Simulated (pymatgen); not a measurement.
# CoNi₂S₄ seen with X-rays and with neutrons

CoNi₂S₄, orthorhombic, space group Fdd2 (No. 43), with a = 9.951 Å, b = 11.676 Å and c = 6.926 Å (computed by DFT). Both patterns were computed from this one structure by kinematic theory, for Fe Kα radiation (1.9373 Å) and neutrons of 1.225 Å (nuclear scattering alone). The axis d doesn’t depend on the wavelength, so lines of the same planes stand at the same place.

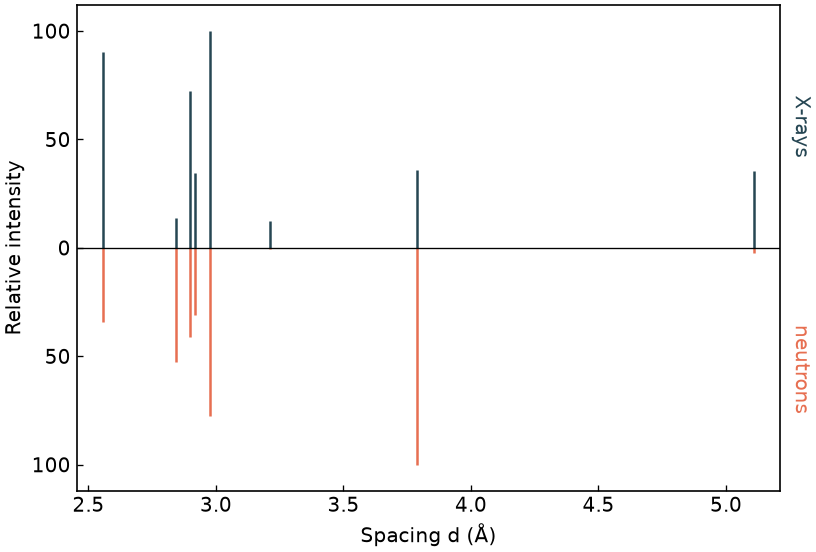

In the range that both cover, (022) (d = 2.979 Å) is the strongest line with X-rays and (220) (d = 3.787 Å) with neutrons. (220) goes from 36 % with X-rays to 100 % with neutrons. (222) goes from 90 % with X-rays to 34 % with neutrons. X-rays scatter from electrons, so Ni with 28 of them outweighs S with 16, and the atoms' scattering falls off towards small d. Neutrons scatter from nuclei, without such a fall-off, and with scattering lengths that have nothing to do with the number of electrons: 10.3 fm for Ni, 2.5 fm for Co and 2.8 fm for S. Both patterns are scaled to their strongest line in the range shown; lines under about 0.5 % are missing. The run says nothing on whether this crystal structure is the stable one.

Run times and hardware (pymatgen, CoNi2S4), all on 1 thread of Arm Neoverse V1, shared host:

| run | wall time |
| --- | --- |
| X-ray powder pattern | 1.4 s |
| neutron powder pattern | 1.4 s |
